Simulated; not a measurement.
# CH$_{3}$Si$_{2}$ (charge +1): single-point calculation

System: CH$_{3}$Si$_{2}$, charge +1.
Method: RKS r2SCAN-D4/def2-TZVPP.

The geometry comes from this level: PBE0-D4/def2-TZVP.

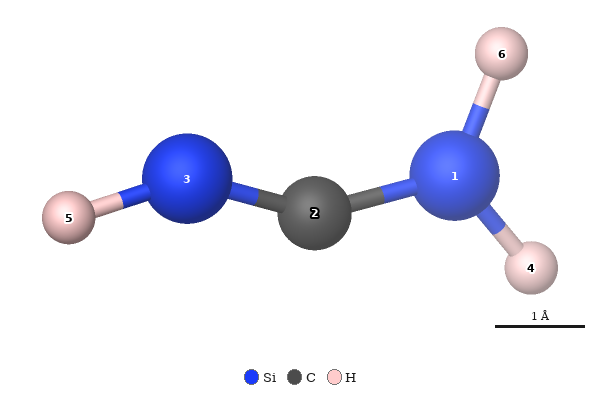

**Figure 1.** The input geometry (ball-and-stick view, seen at a tilt; atoms are numbered from 1 in the order of the input). Bond lengths as drawn: C–Si 1.63 to 1.72 Å and H–Si 1.47 to 1.48 Å.

### Key numbers

```csv
quantity,value
outcome,converged
total energy,−16828.0672 eV
mean-field energy,−16828.0415 eV
dispersion energy,−0.0257 eV
SCF solution under orbital rotations,stable
hardware,"2 threads of Arm Neoverse V2, 95 GiB of memory available, shared host"
wall time,2.3 s (CPU time 4.2 s)
peak memory,0.17 GiB
```

### The input
```yaml
crystal:
  periodic: [false, false, false]
  atoms:
    - {symbol: Si, position_ang: [-1.412244, -1.549122, -0.188846]}
    - {symbol: C, position_ang: [-0.160876, -0.395689, -0.458213]}
    - {symbol: Si, position_ang: [0.949082, 0.668359, 0.088315]}
    - {symbol: H, position_ang: [-2.047752, -2.208180, -1.341907]}
    - {symbol: H, position_ang: [2.011760, 1.644334, -0.221553]}
    - {symbol: H, position_ang: [-1.880437, -1.909202, 1.161176]}
basis:
  gaussian: {orbitals: def2-TZVPP}
total_charge: 1
hamiltonian: {xc: r2scan, dispersion: d4}
```

Command:
```bash
dft run in.yaml --threads 2 --pin off --events-out ev --progress --plain --max-ram 4352MiB
```

### What the program printed
```
Functional definition: r2SCAN
  name "r2SCAN"
  cite "Furness, Kaplan, Ning, Perdew & Sun, J. Phys. Chem. Lett. 11, 8208 (2020) doi:10.1021/acs.jpclett.0c02405"
  cite "Furness, Kaplan, Ning, Perdew & Sun, J. Phys. Chem. Lett. 11, 9248 (2020) doi:10.1021/acs.jpclett.0c03077"
  parent r2scan
  parameter k0 = 0.174
  parameter k1 = 0.065
  parameter a1 = 4.9479
  exchange = r2scan_x(k0 = k0, k1 = k1, a1 = a1)
  correlation = r2scan_c
933 factors; their error is unknown
mean field evaluation 1: about -16802.6902 eV, gradient 9.9e1 eV
mean field evaluation 2: about -16700.8560 eV, gradient 1.6e2 eV
mean field evaluation 4: about -16821.1936 eV, gradient 4.2e1 eV
mean field evaluation 8: about -16828.0734 eV, gradient 4.1e-1 eV
mean field evaluation 16: about -16828.0415 eV, gradient 2.1e-4 eV
mean field -16828.04148148 eV, -618.4191179882 hartree, gradient 3.6e-5 eV, S^2 0.000000; 0 other end points of the search recorded, 0 dependent functions left out
reference -16828.04149415 eV, -618.4191184539 hartree; 18, 18 occupied and 139, 139 virtual orbitals, 933 factors
Total energy: -16828.06723123 eV, -618.4200642742 hartree
```
